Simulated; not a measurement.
Run report: C2H3FN2S, molecular dynamics (part 1 of 2)

System: C2H3FN2S, SMILES N=CN=C(F)S.
Method: RKS PBE-d3bj/def2-SVP.

The geometry comes from this level: PBE0-D4/def2-TZVP.

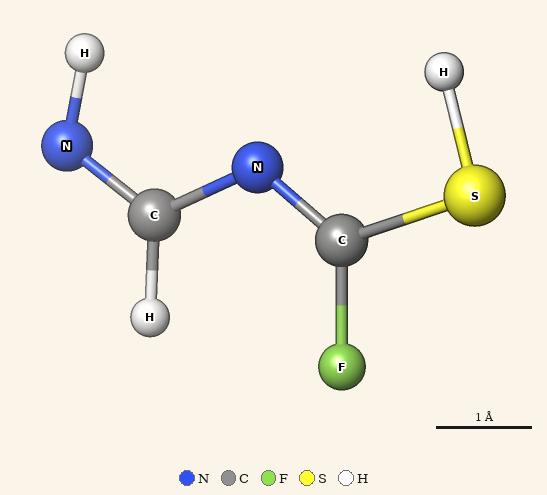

The input geometry (ball-and-stick view, seen at a tilt). Bond lengths as drawn: C–F 1.34 Å, C–H 1.09 Å, C–N 1.25 to 1.40 Å, C–S 1.74 Å, H–N 1.02 Å and H–S 1.34 Å.

Summary:

| quantity | value |
| --- | --- |
| outcome | finished |
| mean temperature over the second half | 141 K |
| trajectory | 20 steps, 10 fs |
| ensemble | nvt_nose_hoover |
| temperature in the input | 300 K |
| time step | 0.5 fs |
| potential energy (last step) | −18631.7251 eV |
| mean-field energy (last step) | −18631.5271 eV |
| dispersion energy (last step) | −0.1980 eV |
| SCF solution under orbital rotations (last step) | stable |
| largest force (length of the vector) (last step) | 2.483 eV/Å |
| dipole moment (last step) | 2.88 D |
| hardware | 4 threads of Arm Neoverse V1, 23 GiB of memory available, shared host |
| wall time | 21 s (CPU time 78 s) |
| peak memory | 0.51 GiB |

Notes:

So short a trajectory is not equilibrated. The temperature stays far from the 300 K of the thermostat over the second half: the run isn't equilibrated.

The input:
```yaml
crystal:
  periodic: [false, false, false]
  atoms:
    - {symbol: N, position_ang: [1.501652, -1.848826, 0.058194]}
    - {symbol: C, position_ang: [0.688303, -1.022407, -0.438582]}
    - {symbol: N, position_ang: [0.090276, 0.005565, 0.301344]}
    - {symbol: C, position_ang: [-0.707587, 0.806224, -0.239755]}
    - {symbol: F, position_ang: [-1.061157, 0.770037, -1.531091]}
    - {symbol: S, position_ang: [-1.525835, 2.125402, 0.543839]}
    - {symbol: H, position_ang: [1.638146, -1.641778, 1.049418]}
    - {symbol: H, position_ang: [0.431223, -1.104297, -1.495620]}
    - {symbol: H, position_ang: [-0.966522, 1.863880, 1.735254]}
basis:
  gaussian: {orbitals: def2-SVP}
hamiltonian: {xc: {name: PBE}, dispersion: d3bj}
md: {timestep: 0.5 fs, n_steps: 20, ensemble: nvt_nose_hoover, temperature: 300, initial_velocities: maxwell_boltzmann, seed: 637}
```

Command:
```bash
dft run in.yaml --threads 4 --pin off --events-out ev --progress --plain --max-ram 10444MiB
```

Output:
```
Functional definition: PBE
  name "PBE"
  cite "Perdew, Burke & Ernzerhof, Phys. Rev. Lett. 77, 3865 (1996) doi:10.1103/PhysRevLett.77.3865"
  parent pbe
  parameter kappa = 0.804
  parameter beta = 0.06672455060314922
  exchange = pbe_x(kappa = kappa, mu = beta*pi^2/3)
  correlation = pbe_c(beta = beta)
1187 factors; their error is unknown
mean field evaluation 1: about -18621.2528 eV, gradient 6.7e1 eV
mean field evaluation 2: about -18497.4258 eV, gradient 1.8e2 eV
mean field evaluation 4: about -18630.8789 eV, gradient 1.9e1 eV
mean field evaluation 8: about -18631.7420 eV, gradient 3.1e-1 eV
mean field evaluation 16: about -18631.6590 eV, gradient 6.8e-4 eV
mean field -18631.65900125 eV, -684.7008393037 hartree, gradient 7.4e-5 eV, S^2 0.000000; 0 other end points of the search recorded, 0 dependent functions left out
the calculation of the forces begins
reference -18631.65902918 eV, -684.7008403305 hartree; 27, 27 occupied and 76, 76 virtual orbitals, 1187 factors
md step     0: t =     0.00 fs  T =   300.0 K  F+E_penalty+E_count = -18631.85807720 eV  E_kin = 0.271446 eV  conserved = -18631.58663120 eV  (32 SCF iters)
these checks for a lower state are left out or cut short: starts, cluster_reference, orbital_swaps, neighbouring_geometries, increment
1187 factors; their error is unknown
mean field -18631.65615631 eV, -684.7007347542 hartree, gradient 2.4e-5 eV, S^2 0.000000; 0 other end points of the search recorded, 0 dependent functions left out
[... from here on the field's lines of each further geometry are left out, up to the last ...]
md step     1: t =     0.50 fs  T =   296.7 K  F+E_penalty+E_count = -18631.85511117 eV  E_kin = 0.268471 eV  conserved = -18631.58664040 eV  (32 SCF iters)
md step     2: t =     1.00 fs  T =   286.7 K  F+E_penalty+E_count = -18631.84599612 eV  E_kin = 0.259397 eV  conserved = -18631.58659924 eV  (32 SCF iters)
md step     3: t =     1.50 fs  T =   270.6 K  F+E_penalty+E_count = -18631.83133835 eV  E_kin = 0.244822 eV  conserved = -18631.58651687 eV  (33 SCF iters)
md step     4: t =     2.00 fs  T =   249.8 K  F+E_penalty+E_count = -18631.81239504 eV  E_kin = 0.225990 eV  conserved = -18631.58640838 eV  (33 SCF iters)
md step     5: t =     2.50 fs  T =   226.1 K  F+E_penalty+E_count = -18631.79085157 eV  E_kin = 0.204571 eV  conserved = -18631.58628732 eV  (32 SCF iters)
md step     6: t =     3.00 fs  T =   201.6 K  F+E_penalty+E_count = -18631.76860600 eV  E_kin = 0.182453 eV  conserved = -18631.58616519 eV  (33 SCF iters)
md step     7: t =     3.50 fs  T =   178.5 K  F+E_penalty+E_count = -18631.74757696 eV  E_kin = 0.161542 eV  conserved = -18631.58605426 eV  (32 SCF iters)
md step     8: t =     4.00 fs  T =   158.7 K  F+E_penalty+E_count = -18631.72949978 eV  E_kin = 0.143560 eV  conserved = -18631.58596915 eV  (34 SCF iters)
md step     9: t =     4.50 fs  T =   143.5 K  F+E_penalty+E_count = -18631.71569430 eV  E_kin = 0.129812 eV  conserved = -18631.58592397 eV  (34 SCF iters)
md step    10: t =     5.00 fs  T =   133.7 K  F+E_penalty+E_count = -18631.70684610 eV  E_kin = 0.120975 eV  conserved = -18631.58592740 eV  (34 SCF iters)
md step    11: t =     5.50 fs  T =   129.3 K  F+E_penalty+E_count = -18631.70287947 eV  E_kin = 0.116975 eV  conserved = -18631.58597732 eV  (34 SCF iters)
md step    12: t =     6.00 fs  T =   129.3 K  F+E_penalty+E_count = -18631.70299481 eV  E_kin = 0.117028 eV  conserved = -18631.58606005 eV  (34 SCF iters)
md step    13: t =     6.50 fs  T =   132.5 K  F+E_penalty+E_count = -18631.70588608 eV  E_kin = 0.119849 eV  conserved = -18631.58615412 eV  (35 SCF iters)
md step    14: t =     7.00 fs  T =   137.0 K  F+E_penalty+E_count = -18631.71008333 eV  E_kin = 0.123992 eV  conserved = -18631.58623598 eV  (34 SCF iters)
md step    15: t =     7.50 fs  T =   141.7 K  F+E_penalty+E_count = -18631.71431518 eV  E_kin = 0.128203 eV  conserved = -18631.58628898 eV  (35 SCF iters)
md step    16: t =     8.00 fs  T =   145.5 K  F+E_penalty+E_count = -18631.71776796 eV  E_kin = 0.131674 eV  conserved = -18631.58630738 eV  (34 SCF iters)
md step    17: t =     8.50 fs  T =   148.2 K  F+E_penalty+E_count = -18631.72017635 eV  E_kin = 0.134135 eV  conserved = -18631.58629502 eV  (35 SCF iters)
md step    18: t =     9.00 fs  T =   150.1 K  F+E_penalty+E_count = -18631.72176535 eV  E_kin = 0.135804 eV  conserved = -18631.58626059 eV  (35 SCF iters)
md step    19: t =     9.50 fs  T =   151.7 K  F+E_penalty+E_count = -18631.72311823 eV  E_kin = 0.137254 eV  conserved = -18631.58621207 eV  (33 SCF iters)
the calculation of the forces begins
reference -18631.52708784 eV, -684.6959915754 hartree; 27, 27 occupied and 76, 76 virtual orbitals, 1187 factors
1187 factors; their error is unknown
mean field evaluation 192: about -18630.7529 eV, gradient 2.0e1 eV
mean field -18631.52705961 eV, -684.6959905379 hartree, gradient 2.4e-5 eV, S^2 0.000000; 1 other end points of the search recorded, 0 dependent functions left out
the calculation of the forces begins
reference -18631.52708784 eV, -684.6959915754 hartree; 27, 27 occupied and 76, 76 virtual orbitals, 1187 factors
md step    20: t =    10.00 fs  T =   153.9 K  F+E_penalty+E_count = -18631.72503531 eV  E_kin = 0.139276 eV  conserved = -18631.58615941 eV  (34 SCF iters)
```

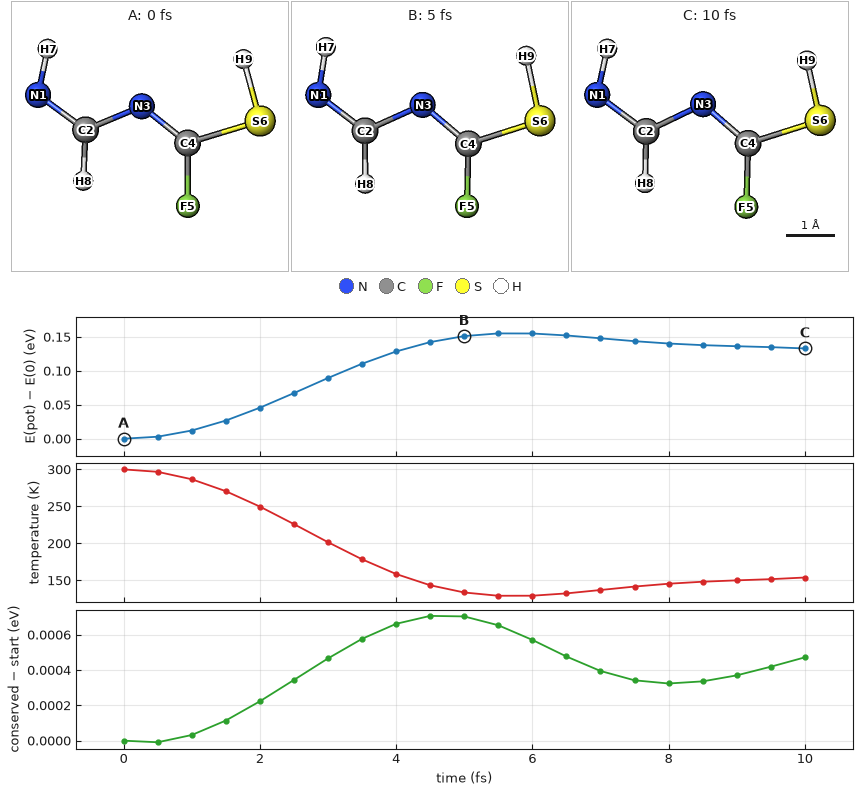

Frames of the molecular dynamics (ball-and-stick, seen at a tilt) above the curves, on which the letters mark them. The trajectory kept here has 21 frames over 10 fs. The temperature starts at 300 K, ranges from 129 to 300 K and averages 141 K over the second half. The potential energy ends 0.133 eV above its first value. The conserved quantity stays within 0.00072 eV. After an unweighted best fit of the last frame on the first, the root-mean-square displacement is 0.07 Å, and H9 has moved furthest (0.15 Å).

```
Total energy: -18631.72506354 eV, -684.7032670482 hartree
Atom 0 at     1.524903    -1.843610     0.054443 Å, force    -0.882340     0.153707    -1.503284 eV/Å
Atom 1 at     0.652876    -1.037971    -0.470341 Å, force     1.024207     0.091171     2.260243 eV/Å
Atom 2 at     0.073598     0.011509     0.348483 Å, force     0.201807    -0.791986    -1.453947 eV/Å
Atom 3 at    -0.708698     0.829148    -0.245441 Å, force     0.539630    -0.797409     0.465585 eV/Å
Atom 4 at    -1.040415     0.754437    -1.554182 Å, force    -0.166268     0.267389     0.115786 eV/Å
Atom 5 at    -1.527172     2.119987     0.554178 Å, force    -1.419610     1.260790    -1.136372 eV/Å
Atom 6 at     1.654509    -1.629633     1.048685 Å, force    -0.044005     0.308120     0.363207 eV/Å
Atom 7 at     0.367062    -1.112877    -1.535721 Å, force    -0.000348    -0.041824    -0.014412 eV/Å
Atom 8 at    -0.923109     2.083796     1.725735 Å, force     0.746927    -0.449958     0.903193 eV/Å
Dipole moment:    -0.276114     0.473050     0.244253 e Å
```

Trajectory as extended XYZ (Å, eV, eV/Å), 21 frames, from step=0 to step=20:
```
9
Properties=species:S:1:pos:R:3:forces:R:3 step=0 time_fs=0.0 energy=-18631.85808 temperature=300.0
N     1.5017   -1.8488    0.0582    0.8252  -1.1023  -0.1887
C     0.6883   -1.0224   -0.4386   -0.3800   0.5543   0.2173
N     0.0903    0.0056    0.3013    0.6538  -0.5938   0.6093
C    -0.7076    0.8062   -0.2398   -0.4665   0.5036  -0.2183
F    -1.0612    0.7700   -1.5311   -0.2066   0.0087  -0.6750
S    -1.5258    2.1254    0.5438   -0.5061   0.5855  -0.1348
H     1.6381   -1.6418    1.0494    0.0607   0.1556   0.6082
H     0.4312   -1.1043   -1.4956   -0.1881  -0.0186  -0.6687
H    -0.9665    1.8639    1.7353    0.2076  -0.0931   0.4506
9
Properties=species:S:1:pos:R:3:forces:R:3 step=1 time_fs=0.5 energy=-18631.85511 temperature=296.7
N     1.5009   -1.8461    0.0578    1.0101  -1.2971  -0.0432
C     0.6883   -1.0263   -0.4416   -0.5658   0.9157   0.4865
N     0.0891    0.0067    0.3047    0.6056  -0.6120   0.4111
C    -0.7088    0.8086   -0.2413   -0.2670   0.3002  -0.0400
F    -1.0597    0.7691   -1.5314   -0.2363   0.0298  -0.7219
S    -1.5255    2.1244    0.5439   -0.4674   0.6344   0.0956
H     1.6431   -1.6465    1.0528    0.0107   0.1691   0.4499
H     0.4269   -1.1015   -1.4935   -0.2018  -0.0611  -0.8165
H    -0.9618    1.8788    1.7483    0.1119  -0.0789   0.1784
9
Properties=species:S:1:pos:R:3:forces:R:3 step=2 time_fs=1.0 energy=-18631.84600 temperature=286.7
N     1.5004   -1.8436    0.0573    1.1864  -1.4664   0.1381
C     0.6882   -1.0300   -0.4445   -0.7441   1.2402   0.6859
N     0.0880    0.0078    0.3080    0.5421  -0.6111   0.2120
C    -0.7101    0.8110   -0.2429   -0.0624   0.0909   0.1392
F    -1.0583    0.7681   -1.5317   -0.2648   0.0509  -0.7645
S    -1.5253    2.1235    0.5439   -0.4262   0.6877   0.3312
H     1.6480   -1.6508    1.0572   -0.0465   0.1746   0.2468
H     0.4220   -1.0988   -1.4934   -0.1984  -0.0972  -0.8914
H    -0.9569    1.8935    1.7617    0.0140  -0.0695  -0.0972
9
Properties=species:S:1:pos:R:3:forces:R:3 step=3 time_fs=1.5 energy=-18631.83134 temperature=270.6
N     1.5000   -1.8413    0.0569    1.3441  -1.6082   0.3289
C     0.6880   -1.0335   -0.4473   -0.9123   1.5212   0.8064
N     0.0869    0.0087    0.3114    0.4679  -0.5956   0.0145
C    -0.7114    0.8135   -0.2445    0.1413  -0.1187   0.3142
F    -1.0570    0.7672   -1.5322   -0.2913   0.0717  -0.8010
S    -1.5251    2.1226    0.5440   -0.3895   0.7468   0.5547
H     1.6529   -1.6547    1.0623   -0.1067   0.1764   0.0240
H     0.4167   -1.0964   -1.4953   -0.1751  -0.1261  -0.8831
H    -0.9519    1.9080    1.7750   -0.0785  -0.0675  -0.3585
9
Properties=species:S:1:pos:R:3:forces:R:3 step=4 time_fs=2.0 energy=-18631.81240 temperature=249.8
N     1.4999   -1.8393    0.0566    1.4731  -1.7197   0.5029
C     0.6876   -1.0366   -0.4499   -1.0654   1.7532   0.8506
N     0.0860    0.0095    0.3149    0.3875  -0.5701  -0.1788
C    -0.7127    0.8159   -0.2460    0.3385  -0.3233   0.4806
F    -1.0556    0.7663   -1.5327   -0.3153   0.0922  -0.8298
S    -1.5249    2.1218    0.5441   -0.3620   0.8117   0.7528
H     1.6575   -1.6582    1.0674   -0.1652   0.1781  -0.1937
H     0.4110   -1.0942   -1.4994   -0.1316  -0.1484  -0.7924
H    -0.9471    1.9223    1.7873   -0.1596  -0.0738  -0.5922
```
